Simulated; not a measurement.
## Mg16O31 (charge +2): single-point calculation (part 1 of 4)

- system: Mg16O31 (defect cell, 47 atoms in the cell, total charge +2)
- method: DFT PBE, scalar-relativistic, plane waves, PAW, spin-polarised

The structure derives from a Materials Project entry.

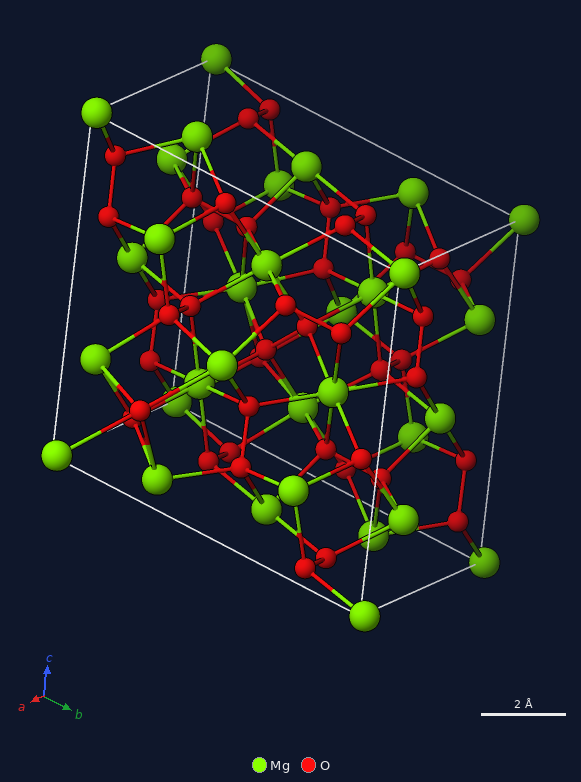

**Figure 1.** The structure as given in the input (ball-and-stick view of the cell of the calculation, seen slightly off an axis). An atom can appear more than once, as a periodic image. Near neighbours in the periodic cell (some may lie outside the picture): Mg has 6 O at 2.04 to 2.33 Å; O has 3 Mg at 2.04 to 2.15 Å and 1 O at 1.49 to 1.50 Å; O has 6 Mg at 2.30 to 2.33 Å.

Input:
```yaml
crystal:
  lattice:
    - [-4.828612, 4.828612, 4.828612]
    - [4.828612, -4.828612, 4.828612]
    - [4.828612, 4.828612, -4.828612]
  atoms:
    - { symbol: Mg, position: [0.5003909759, 0.2520068749, 0.2496727291] }
    - { symbol: Mg, position: [0.0003722046, 0.7520758608, 0.2497577089] }
    - { symbol: Mg, position: [0.0004390318, 0.252068643, 0.7498560024] }
    - { symbol: Mg, position: [0.5002963827, 0.752001784, 0.7497450411] }
    - { symbol: Mg, position: [0.7585471757, 0.2467063276, 0.0079612652] }
    - { symbol: Mg, position: [0.2491294693, 0.7519201014, 0.0009429272] }
    - { symbol: Mg, position: [0.2432421244, 0.2577855235, 0.4925923867], spin: 0.2 }
    - { symbol: Mg, position: [0.7513380892, 0.7517952797, 0.4983835577] }
    - { symbol: Mg, position: [0.7573936968, 0.0147860334, 0.2498313257], spin: 0.2 }
    - { symbol: Mg, position: [0.2421448129, 0.4884923924, 0.2498029158] }
    - { symbol: Mg, position: [0.2492108793, 0.0007855023, 0.7473699237] }
    - { symbol: Mg, position: [0.7516877734, 0.5031544412, 0.7521039176] }
    - { symbol: Mg, position: [0.0003317617, 0.0146999987, 0.0067466557], spin: 0.2 }
    - { symbol: Mg, position: [0.5027674946, 0.5031896658, 0.0009873493] }
    - { symbol: Mg, position: [0.4979888556, 0.0008158869, 0.4987644802] }
    - { symbol: Mg, position: [0.0003894915, 0.4885030424, 0.4916270233] }
    - { symbol: O, position: [0.4987002359, 0.6618828262, 0.2499111003] }
    - { symbol: O, position: [0.5021497467, 0.1635481103, 0.7514044738] }
    - { symbol: O, position: [0.0001888443, 0.6617154608, 0.7479709888] }
    - { symbol: O, position: [0.1626455242, 0.2520398351, -0.003255188] }
    - { symbol: O, position: [0.6651795608, 0.7588650813, 0.0043015289] }
    - { symbol: O, position: [0.6593836332, 0.2518602565, 0.5008779119] }
    - { symbol: O, position: [0.1562008813, 0.7432063009, 0.49586244] }
    - { symbol: O, position: [0.2458296835, 0.0042675281, 0.159977455] }
    - { symbol: O, position: [0.7542441301, 0.4971317944, 0.1594923984] }
    - { symbol: O, position: [0.7492322276, 0.0007318632, 0.6576768897] }
    - { symbol: O, position: [0.2533735507, 0.5050650914, 0.6650752855] }
    - { symbol: O, position: [0.5850483707, 0.089718764, 0.0874589909] }
    - { symbol: O, position: [0.0906217142, 0.5873623363, 0.0939335461] }
    - { symbol: O, position: [0.0901085379, 0.0940673661, 0.5849466594] }
    - { symbol: O, position: [0.5924227441, 0.5928203096, 0.5907165047] }
    - { symbol: O, position: [0.4156394503, 0.4140725435, 0.4120064863] }
    - { symbol: O, position: [0.910191837, 0.9169233397, 0.4055803367] }
    - { symbol: O, position: [0.9107421889, 0.4101064188, 0.9146455652] }
    - { symbol: O, position: [0.4081397183, 0.9110118495, 0.9088124956] }
    - { symbol: O, position: [0.2463260479, 0.0071083789, 0.3398961499] }
    - { symbol: O, position: [0.7548752154, 0.4997342039, 0.3393788198] }
    - { symbol: O, position: [0.7473679435, -0.0012334042, 0.8344976745] }
    - { symbol: O, position: [0.2516390759, 0.5032245738, 0.8419699367] }
    - { symbol: O, position: [0.3412955621, 0.2519817653, -0.0015204605] }
    - { symbol: O, position: [0.844542175, 0.7611002252, 0.0037519396] }
    - { symbol: O, position: [0.8380736685, 0.2517681129, 0.5027480325] }
    - { symbol: O, position: [0.3354812461, 0.7452263908, 0.4952620293] }
    - { symbol: O, position: [0.0004211227, 0.2537336109, 0.2498922094], spin: 0.2 }
    - { symbol: O, position: [0.5015886, 0.8418811294, 0.2497129257] }
    - { symbol: O, position: [0.4990631823, 0.3406553178, 0.7485324723] }
    - { symbol: O, position: [0.000427249, 0.8418977821, 0.7510194526] }
magnetization:
  spin_polarized: true
total_charge: 2
basis:
  ecutwfc: 420
  fft_grid_basis: typed
kpoints:
  mp_grid: { grid: [2, 2, 2] }
hamiltonian:
  xc: pbe
  pseudopotentials: { kind: paw }
scf:
  occupations: { method: gaussian, width: 0.05 }
output:
  forces: true
  stress: false
  eigenvalues: true
  bader: true
  write_density: true
  volumetric_format: npy
  populations: true
```

Machine: 4 threads of Intel Xeon @ 2.50GHz (Skylake/Cascade Lake), 32 GiB of memory available, shared host.

Run as:
```bash
dft run input.yaml --threads 4 --pin off --max-ram 10240MiB --backend cpu --events-out ev --progress --plain --runs-dir out
```

Log:
```
Engine: dft, x86_64-unknown-linux-gnu
Pseudopotentials: kind: paw
Pseudopotential: Mg, paw, valence charge 10, recommended cutoff 420 eV (normal), Mg.paw
Pseudopotential: O, paw, valence charge 6, recommended cutoff 420 eV (normal), O.paw
Functional definition: PBE
  parameter kappa = 0.804
  parameter beta = 0.06672455060314922
  exchange = pbe_x(kappa = kappa, mu = beta*pi^2/3)
  correlation = pbe_c(beta = beta)
Crystal: 47 atoms, lattice volume = 450.326 Å³
Basis set: ecut = 420 eV, 8781 PW (Γ), exchange–correlation on 120×120×120 points (8 copies of the dense FFT grid, shifted against one another)
Bands: 220, of which v1, the nominal top of the filled ones, is band 172 counted from 1 (171 counted from 0)
Symmetry: 1 space group operations
Space group: P1 (ITA 1), of the structure as read, at distance tolerance 7.7e-5 Å
Magnetic group: BNS 1.1 (UNI 1), of the structure as read, at distance tolerance 7.7e-5 Å
k-points: 8
Non-local potential: Mg, projectors of the file, l = 0: 3, l = 1: 2, l = 2: 1
Non-local potential: O, projectors of the file, l = 0: 2, l = 1: 2, l = 2: 1
PAW form: soft (Blöchl's): semilocal exchange-correlation on the pseudo side does not see the compensation charge
PAW one-centre angular grid: Mg, 110 points (default); XC on 64 Gauss nodes
PAW one-centre angular grid: O, 110 points (default); XC on 64 Gauss nodes
Initial density: superposition of atomic densities (chi_scale 0.1, normalization cell, long waves kept (reshape's long-wave potential 0.23 eV rms))
Starting moments: Σ|m| = 0.8 μB on 4 of 47 sites
Initial wavefunctions: pseudopotential atomic-orbital guess
Functional: x = pbe(κ = 0.804, μ = 0.2195149727645171), c = pbe(β = 0.06672455060314922)
```

Run time: the run behind this (47 atoms in its input) needed 4.8 min (wall time) on 4 threads of Intel Xeon Platinum 8175M (Skylake/Cascade Lake). The machine was shared, and the program was a development build.
